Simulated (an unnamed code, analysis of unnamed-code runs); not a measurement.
# Preparing ScOF (P2_1/c) as a host crystal

Aim: the runs on the perfect crystal ScOF (P2_1/c) that a defect calculation needs first.

Calculated with the unnamed code; plane-wave PAW DFT, r2SCAN; relaxation of the host's cell and atoms, in the first sound run; inputs show where later runs differ.

### 1. The starting structure

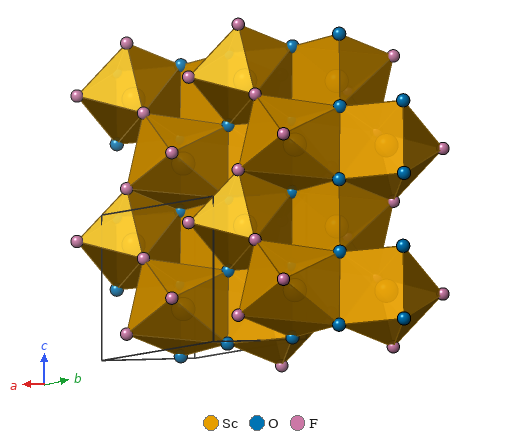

The cell as given, from a free direction (scandium orange, oxygen blue, fluorine pink). 1×2×2 cells are drawn. Some periodic images of atoms are drawn too.

### 2. Host cell relaxation

Cell and atoms are relaxed together, until forces and stress fall under their thresholds.

Contents of cell/input.yaml:

```yaml
crystal:
  lattice:
    - [5.1842765, 0.0, 0.0]
    - [0.0, 5.1559509, 0.0]
    - [-0.898973, 0.0, 5.1720209]
  atoms:
    - { symbol: Sc, position: [0.69218549, 0.47249164, 0.28775489] }
    - { symbol: Sc, position: [0.30781451, 0.97249164, 0.21224511] }
    - { symbol: Sc, position: [0.30781451, 0.52750836, 0.71224511] }
    - { symbol: Sc, position: [0.69218549, 0.02750836, 0.78775489] }
    - { symbol: O, position: [0.54410088, 0.74629338, 0.0121575] }
    - { symbol: O, position: [0.45589912, 0.24629338, 0.4878425] }
    - { symbol: O, position: [0.45589912, 0.25370662, 0.9878425] }
    - { symbol: O, position: [0.54410088, 0.75370662, 0.5121575] }
    - { symbol: F, position: [0.94311019, 0.32531447, 0.65783167] }
    - { symbol: F, position: [0.05688981, 0.82531447, 0.84216833] }
    - { symbol: F, position: [0.05688981, 0.67468553, 0.34216833] }
    - { symbol: F, position: [0.94311019, 0.17468553, 0.15783167] }
basis:
  ecutwfc: 500
  xc_grid: 2
hamiltonian:
  xc: r2scan
kpoints:
  mp_grid: { grid: [6, 6, 6] }
scf:
  occupations: { method: fixed }
  max_iter: 100
relax:
  f_tol: 0.005
  max_steps: 60
  cell: {}
output:
  forces: true
  stress: true
checkpoint:
  write: "../cell.run"
  compress: false
  write_wavefunctions: false
  write_every: 100000
```

Run with:

```
dft run input.yaml --threads 4 --pin off --max-ram 7536MiB --backend cpu --events-out ev --progress --plain --runs-dir out
```

Numbers of over 12 decimals in the logs are rounded to 6 here.

Log:

```text
[... repeated set-up lines and file paths are left out, and long positions are rounded to six places ...]
Engine: dft, x86_64-unknown-linux-gnu
Pseudopotentials: kind: paw
Pseudopotential: Sc, paw, valence charge 11, recommended cutoff 500 eV (meta_gga), Sc.paw
Pseudopotential: O, paw, valence charge 6, recommended cutoff 500 eV (meta_gga), O.paw
Pseudopotential: F, paw, valence charge 7, recommended cutoff 500 eV (meta_gga), F.paw
Functional definition: r2SCAN
  parameter k0 = 0.174
  parameter k1 = 0.065
  parameter a1 = 4.9479
  exchange = r2scan_x(k0 = k0, k1 = k1, a1 = a1)
  correlation = r2scan_c
Crystal: 12 atoms, lattice volume = 138.247 Å³
Basis set: ecut = 500 eV, 3533 PW (Γ), exchange–correlation on 80×80×80 points (8 copies of the dense FFT grid, shifted against one another)
Bands: 60, of which v1, the nominal top of the filled ones, is band 48 counted from 1 (47 counted from 0)
Symmetry: 4 space group operations
Space group: P21/c (ITA 14), of the structure as read, at distance tolerance 5.2e-5 Å
k-points: 80 of 216
Non-local potential: Sc, projectors of the file, l = 0: 3, l = 1: 2, l = 2: 3, l = 3: 1
Non-local potential: O, projectors of the file, l = 0: 2, l = 1: 2, l = 2: 1
Non-local potential: F, projectors of the file, l = 0: 2, l = 1: 2, l = 2: 1
PAW form: soft (Blöchl's): semilocal exchange-correlation on the pseudo side does not see the compensation charge
PAW frozen core: Sc, regenerated for the run's functional (the file was generated under x = pbe(κ = 0.804, μ = 0.219515), c = pbe(β = 0.066725))
PAW frozen core: O, regenerated for the run's functional (the file was generated under x = pbe(κ = 0.804, μ = 0.219515), c = pbe(β = 0.066725))
PAW frozen core: F, regenerated for the run's functional (the file was generated under x = pbe(κ = 0.804, μ = 0.219515), c = pbe(β = 0.066725))
PAW one-centre angular grid: Sc, 590 points (default); XC on 160 Gauss nodes
PAW one-centre angular grid: O, 302 points (default); XC on 160 Gauss nodes
PAW one-centre angular grid: F, 302 points (default); XC on 160 Gauss nodes
Initial density: superposition of atomic densities (neutral atoms: chi_scale 0, normalization atom), corrected by the library's trained network
Initial wavefunctions: pseudopotential atomic-orbital guess
Functional: x = r2scan, c = r2scan; τ floored in thin density (d = 2e-4 eV/Å³)
SCF iter   1: F=—  HF=-14102.485148 eV  |F-HF|=—  |Δ(HF+E_count)|=         —  Δρ=1.57e-2  dr2=3.64e-1  dr2_τ=5.03e-1  ethr=1.77e-3  ⟨swp⟩=3.1  Hψ=15538  notcnv=0  defer=568
preconditioner: auto → Resta (q_TF=auto, 2.567 Å⁻¹)  ε∞=3.5  [insulator: Δε(μ)=5.341 eV  Ē_g=18.874 eV  n_scr=36 (ndim 8)  ℏωp=29.6 eV  f_vac=0.066  ε∞_Penn≈3.5]
SCF iter   2: F=—  HF=-14102.716104 eV  |F-HF|=—  |Δ(HF+E_count)|=   2.31e-1  Δρ=6.28e-3  dr2=2.33e-2  dr2_τ=1.08e-2  ethr=3.79e-4  ⟨swp⟩=2.5  Hψ=8066  notcnv=0  defer=692
SCF iter   3: F=—  HF=-14102.713738 eV  |F-HF|=—  |Δ(HF+E_count)|=   2.37e-3  Δρ=2.68e-3  dr2=5.82e-3  dr2_τ=7.31e-4  ethr=2.43e-5  ⟨swp⟩=2.1  Hψ=6733  notcnv=0  defer=560
automatic band count: iteration 3 solves 57 bands in place of 60: the levels show a gap, and the empty bands left out lie too high to hold charge; the band table lists the bands solved (type scf.n_extra_bands for more)
SCF iter   4: F=—  HF=-14102.713181 eV  |F-HF|=—  |Δ(HF+E_count)|=   5.57e-4  Δρ=6.42e-4  dr2=4.72e-4  dr2_τ=9.15e-5  ethr=6.06e-6  ⟨swp⟩=3.0  Hψ=7848  notcnv=0  defer=560
SCF iter   5: F=—  HF=-14102.713188 eV  |F-HF|=—  |Δ(HF+E_count)|=   7.12e-6  Δρ=2.99e-4  dr2=7.93e-5  dr2_τ=1.17e-5  ethr=4.92e-7  ⟨swp⟩=2.0  Hψ=6970  notcnv=0  defer=560
SCF iter   6: F=—  HF=-14102.713177 eV  |F-HF|=—  |Δ(HF+E_count)|=   1.07e-5  Δρ=6.19e-5  dr2=5.90e-6  dr2_τ=4.63e-7  ethr=8.26e-8  ⟨swp⟩=2.0  Hψ=6970  notcnv=0  defer=376
SCF iter   7: F=—  HF=-14102.713178 eV  |F-HF|=—  |Δ(HF+E_count)|=   7.99e-7  Δρ=2.14e-5  dr2=6.92e-7  dr2_τ=4.48e-8  ethr=6.15e-9  ⟨swp⟩=2.0  Hψ=7238  notcnv=0  defer=389
SCF iter   8: F=-14102.713178 eV  HF=-14102.713178 eV  |F-HF|=1.79e-8  |Δ(HF+E_count)|=   9.12e-9  Δρ=4.69e-6  dr2=3.09e-8  dr2_τ=2.36e-9  ethr=1.04e-10  ⟨swp⟩=4.9  Hψ=14986  notcnv=0
SCF 1 converged in 8 iterations: F = -14102.713178 eV  dr2 = 3.09e-8
  greatest PAW one-centre occupation: 0.998 electrons in one spin orbital (limit 2), on the Sc atom at site 3 (counted from 0), in its partial waves of l = 0
relax step   1: F+E_penalty+E_count = -14102.71317799 eV  Δ(F+E_penalty+E_count) = +0.000e0 eV  max|allowed force component| = 6.936e-2 eV/Å  Δτ_max = 0.0000 Å  P = -1.256 GPa  Ω = 138.247 Å³  (8 SCF iters, dr2 threshold 1.00e-7 eV, accepted)
[... the SCF cycles and remarks between the steps are left out from here to the last step ...]
relax step   2: F+E_penalty+E_count = -14102.71801759 eV  Δ(F+E_penalty+E_count) = -4.840e-3 eV  max|allowed force component| = 7.560e-3 eV/Å  Δτ_max = 0.0023 Å  P = -0.242 GPa  Ω = 137.437 Å³  energy of the carried Pulay correction = +7.388e-4 eV  (6 SCF iters, dr2 threshold 1.20e-6 eV, accepted)
relax step   3: F+E_penalty+E_count = -14102.71843555 eV  Δ(F+E_penalty+E_count) = -4.180e-4 eV  max|allowed force component| = 5.381e-3 eV/Å  Δτ_max = 0.0024 Å  P = +0.028 GPa  Ω = 137.203 Å³  energy of the carried Pulay correction = +9.527e-4 eV  (5 SCF iters, dr2 threshold 2.32e-7 eV, accepted)
relax step   4: F+E_penalty+E_count = -14102.71850007 eV  Δ(F+E_penalty+E_count) = -6.453e-5 eV  max|allowed force component| = 4.594e-3 eV/Å  Δτ_max = 0.0038 Å  P = +0.026 GPa  Ω = 137.208 Å³  energy of the carried Pulay correction = +9.476e-4 eV  (5 SCF iters, dr2 threshold 4.06e-8 eV, accepted)
relax step   5: F+E_penalty+E_count = -14102.71856550 eV  Δ(F+E_penalty+E_count) = -6.543e-5 eV  max|allowed force component| = 2.908e-3 eV/Å  Δτ_max = 0.0059 Å  P = +0.007 GPa  Ω = 137.221 Å³  energy of the carried Pulay correction = +9.362e-4 eV  (5 SCF iters, dr2 threshold 3.06e-8 eV, accepted)
Initial wavefunctions: pseudopotential atomic-orbital guess (no wavefunctions were taken with the density)
iter 1 solved again at ethr=8.44e-9 eV; its pass at ethr=3.10e-3 eV (dr2=8.10e-6 eV) is discarded
SCF iter   1: F=—  HF=-14102.717624 eV  |F-HF|=—  |Δ(HF+E_count)|=         —  Δρ=3.35e-5  dr2=1.77e-7  dr2_τ=7.15e-7  ethr=8.44e-9  ⟨swp⟩=3.5  Hψ=29055  notcnv=0  defer=800
SCF iter   2: F=—  HF=-14102.717625 eV  |F-HF|=—  |Δ(HF+E_count)|=   4.10e-7  Δρ=1.71e-5  dr2=5.19e-8  dr2_τ=6.17e-8  ethr=1.85e-10  ⟨swp⟩=2.0  Hψ=6252  notcnv=0  defer=800
SCF iter   3: F=—  HF=-14102.717625 eV  |F-HF|=—  |Δ(HF+E_count)|=   7.27e-8  Δρ=4.46e-6  dr2=1.28e-8  dr2_τ=3.16e-9  ethr=5.41e-11  ⟨swp⟩=2.0  Hψ=6873  notcnv=0  defer=800
SCF iter   4: F=—  HF=-14102.717625 eV  |F-HF|=—  |Δ(HF+E_count)|=   1.50e-9  Δρ=7.34e-7  dr2=4.56e-10  dr2_τ=6.27e-11  ethr=1.33e-11  ⟨swp⟩=2.0  Hψ=6875  notcnv=0  defer=800
SCF iter   5: F=-14102.717625 eV  HF=-14102.717625 eV  |F-HF|=2.91e-11  |Δ(HF+E_count)|=  8.91e-11  Δρ=2.99e-7  dr2=9.68e-11  dr2_τ=1.26e-11  ethr=1.00e-12  ⟨swp⟩=4.0  Hψ=14944  notcnv=0
SCF 6 converged in 5 iterations: F = -14102.717625 eV  dr2 = 9.68e-11
relax step   6: F+E_penalty+E_count = -14102.71762459 eV  Δ(F+E_penalty+E_count) = +9.409e-4 eV  max|allowed force component| = 2.875e-3 eV/Å  Δτ_max = 0.0000 Å  P = +0.012 GPa  Ω = 137.221 Å³  stress off target by 4.13e-2 GPa  SCF on the basis re-selected at this cell (its energy is not comparable with the rows above)  (5 SCF iters)
basis re-selected at this cell: Δ(F+E_penalty+E_count) = +9.409e-4 eV, ΔP = +0.005 GPa vs the last step (what re-selecting the basis moved, of the pressure what is left beyond the Pulay correction that the steps carried, after the strain that the cell walked [...]
SCF converged after 5 iterations
Free energy (F): -14102.717625 eV
Harris-Foulkes:  -14102.717625 eV  (|F-HF|=2.91e-11)
Internal energy: -14102.717625 eV  (E = F + TS)
E sigma→0 (E₀):  -14102.717625 eV
Fermi energy:    7.060117 eV
--- Per-component energies (eV) ---
  E_band       = -808.611178
  E_kinetic    = 2599.186478
  E_local      = -6572.127088  (includes V_loc(G=0)·N_el)
  E_nonlocal   = 787.481788
  E_hartree    = 2326.057081
  E_xc         = -1024.831365
  E_vxc        = -1472.830672  (∫ρ·V_xc dr)
  E_paw        = -5302.596976  (= ΣΔE_a)
  E_vpaw       = -901.681157  (= ΣTr[D̂ρ^β])
  E_aug_tail   = 0.008263  (compensation charges beyond the density's cutoff)
  E_vtau       = 99.236731  (kinetic-family band-sum trace: ∫τ·v_τ [+ j·A + Jᵃ·Aᵃ] dr)
  E_ewald      = -6914.688509
  E_core_change = -1.207297  (= ΣΔE_core)
  E_smearing   = -0.000000  (= −TS)
  E_closure    = -0.000000  (closes the sum)
  Σ components = -14102.717625   (vs F -14102.717625, Δ=0.00e0)
--- Forces (eV/Å), atoms counted from 1 ---
  atom   1  Sc     0.00165720    -0.00027482    -0.00050076
  atom   2  Sc    -0.00165720    -0.00027482     0.00050076
  atom   3  Sc    -0.00165720     0.00027482     0.00050076
  atom   4  Sc     0.00165720     0.00027482    -0.00050076
  atom   5  O      0.00112443     0.00065612     0.00110836
  atom   6  O     -0.00112443     0.00065612    -0.00110836
  atom   7  O     -0.00112443    -0.00065612    -0.00110836
  atom   8  O      0.00112443    -0.00065612     0.00110836
  atom   9  F      0.00287460     0.00078083     0.00166339
  atom  10  F     -0.00287460     0.00078083    -0.00166339
  atom  11  F     -0.00287460    -0.00078083    -0.00166339
  atom  12  F      0.00287460    -0.00078083     0.00166339
  max |Σ_I F_I| component: 8.67e-19 eV/Å
--- Stress (GPa, compression-positive) ---
       -0.022366       0.000000       0.005966
        0.000000       0.041322       0.000000
        0.005967       0.000000       0.017884
  P = ⅓ Tr σ = 0.0123 GPa (0.123 kbar)
--- Relaxed structure (5 steps of the walk, 5 accepted, 1 SCFs on fresh bases) ---
  F+E_penalty+E_count = -14102.71762459 eV   max|allowed force component| = 2.875e-3 eV/Å   (the final SCF, on the basis selected at the relaxed cell)
  cell:  # Å, volume = 137.2206 Å³
    - [5.169126, 0.0, 0.00140622]
    - [0.0, 5.144932, 0.0]
    - [-0.894943, 0.0, 5.159433]
  atoms:
    - { symbol: Sc, position: [0.691856, 0.472524, 0.287695] }
    - { symbol: Sc, position: [0.308144, 0.972524, 0.212305] }
    - { symbol: Sc, position: [0.308144, 0.527476, 0.712305] }
    - { symbol: Sc, position: [0.691856, 0.027476, 0.787695] }
    - { symbol: O, position: [0.544092, 0.746211, 0.012312] }
    - { symbol: O, position: [0.455908, 0.246211, 0.487688] }
    - { symbol: O, position: [0.455908, 0.253789, 0.987688] }
    - { symbol: O, position: [0.544092, 0.753789, 0.512312] }
    - { symbol: F, position: [0.942414, 0.327312, 0.659383] }
    - { symbol: F, position: [0.057586, 0.827312, 0.840617] }
    - { symbol: F, position: [0.057586, 0.672688, 0.340617] }
    - { symbol: F, position: [0.942414, 0.172688, 0.159383] }
```

Elapsed: 86 s, on 4 threads of Intel Xeon Platinum 8259CL at 2.50GHz (Skylake/Cascade Lake), shared host; peak memory 1.2 GiB; 5.2 min of CPU time.

The steps of the relaxation:

```tsv
step	energy less that of the first step (eV)	largest force component (eV/Å)	pressure (GPa)	volume (Å³)
1	0.0000	0.0694	-1.26	138.25
2	-0.0048	0.0076	-0.24	137.44
3	-0.0053	0.0054	0.03	137.20
4	-0.0053	0.0046	0.03	137.21
5	-0.0054	0.0029	0.01	137.22
6*	-0.0044	0.0029	0.01	137.22
```

Relaxation steps marked * repeat the geometry before them on a plane-wave basis chosen anew for their cell, so energy and pressure can jump there.

The run keeps the 4 symmetry operations that it works with, so distortions that break them were not tested.

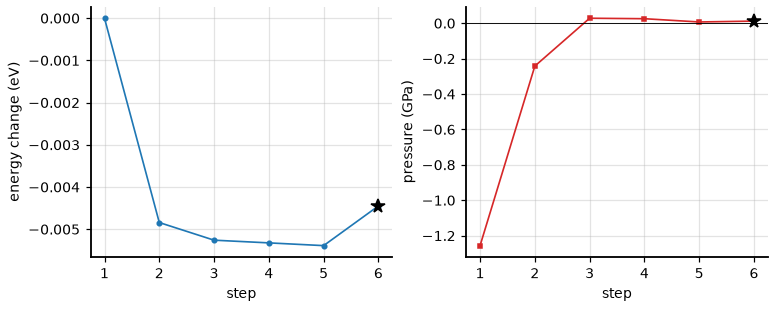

Energy and pressure along the relaxation. Stars mark steps on a basis chosen anew.

```tsv
cell as run	before	after	change
a (Å)	5.184	5.169	-0.3 %
b (Å)	5.156	5.145	-0.2 %
c (Å)	5.250	5.236	-0.2 %
β (°)	99.86	99.82	-0.0 %
volume (Å³/atom)	11.52	11.44	-0.7 %
```

The atoms that moved most (Å, as changes of fractional coordinates times the final cell):

```tsv
atom	dx	dy	dz	length
F12	-0.005	-0.010	0.008	0.014
F10	0.005	0.010	-0.008	0.014
F11	0.005	-0.010	-0.008	0.014
F9	-0.005	0.010	0.008	0.014
```

Numbers from this step:

* pressure: 0.01228 GPa

The relaxation ends with a largest force component of 0.0029 eV/Å and a pressure of 0.01 GPa.

### 3. Primitive cell on a dense mesh

A dense mesh gives the host's converged energy, against which the supercell's sampling is tested.

This step: plane-wave PAW DFT, r2SCAN; single point of the host's primitive cell on a dense mesh (unnamed code).

Contents of dense/input.yaml:

```yaml
crystal:
  lattice:
    - [5.1691255776, 0.0, 0.0014062208]
    - [0.0, 5.1449317639, 0.0]
    - [-0.8949428767, 0.0, 5.1594328921]
  atoms:
    - { symbol: Sc, position: [0.6918556185, 0.4725237177, 0.2876945939] }
    - { symbol: Sc, position: [0.3081443815, 0.9725237177, 0.2123054061] }
    - { symbol: Sc, position: [0.3081443815, 0.5274762823, 0.7123054061] }
    - { symbol: Sc, position: [0.6918556185, 0.0274762823, 0.7876945939] }
    - { symbol: O, position: [0.5440919117, 0.7462106556, 0.0123117844] }
    - { symbol: O, position: [0.4559080883, 0.2462106556, 0.4876882156] }
    - { symbol: O, position: [0.4559080883, 0.2537893444, 0.9876882156] }
    - { symbol: O, position: [0.5440919117, 0.7537893444, 0.5123117844] }
    - { symbol: F, position: [0.9424142544, 0.3273119353, 0.6593833345] }
    - { symbol: F, position: [0.0575857456, 0.8273119353, 0.8406166655] }
    - { symbol: F, position: [0.0575857456, 0.6726880647, 0.3406166655] }
    - { symbol: F, position: [0.9424142544, 0.1726880647, 0.1593833345] }
basis:
  ecutwfc: 500
  xc_grid: 2
hamiltonian:
  xc: r2scan
kpoints:
  mp_grid: { grid: [6, 6, 6] }
scf:
  occupations: { method: fermi_dirac, width: 0.01 }
  max_iter: 80
```

Log:

```text
[...]
Crystal: 12 atoms, lattice volume = 137.221 Å³
Basis set: ecut = 500 eV, 3521 PW (Γ), exchange–correlation on 80×80×80 points (8 copies of the dense FFT grid, shifted against one another)
Bands: 60, of which v1, the nominal top of the filled ones, is band 48 counted from 1 (47 counted from 0)
Symmetry: 4 space group operations
[...]
k-points: 80 of 216
[...]
SCF iter   1: F=—  HF=-14102.485344 eV  |F-HF|=—  |Δ(HF+E_count)|=         —  Δρ=1.57e-2  dr2=3.59e-1  dr2_τ=5.10e-1  ethr=1.77e-3  ⟨swp⟩=5.1  Hψ=17391  notcnv=0  defer=47
[...]
SCF iter   8: F=-14102.717625 eV  HF=-14102.717625 eV  |F-HF|=1.85e-8  |Δ(HF+E_count)|=   2.06e-8  Δρ=4.77e-6  dr2=3.18e-8  dr2_τ=2.48e-9  ethr=1.43e-10  ⟨swp⟩=3.0  Hψ=10599  notcnv=0
SCF 1 converged in 8 iterations: F = -14102.717625 eV  dr2 = 3.18e-8
[...]
SCF converged after 8 iterations
Free energy (F): -14102.717625 eV
[...]
Internal energy: -14102.717625 eV  (E = F + TS)
E sigma→0 (E₀):  -14102.717625 eV
Fermi energy:    9.592946 eV
[...]
```

The job ended after 15 s (4 threads; peak memory 1.1 GiB).

The column dr2 measures how far the density is from self-consistency, as an energy; F and HF (Harris–Foulkes) agree once it is small.

[end of part 1 of 3]

[Logs are printed without paths, hosts, clocks, repeated set-up lines and the standing remarks that a program may print on its own settings, such as how far it seeks lower states.]

[Hosts, paths, dates, database ids (printed as entryN), source tags and the programs' standing remarks are cut or masked in the printed files.]

[Runs of the host that timed out are not shown.]

[For some hosts the program warned that the k-mesh of the response run may be too coarse for force constants and the static dielectric constant; such warnings are not always shown.]
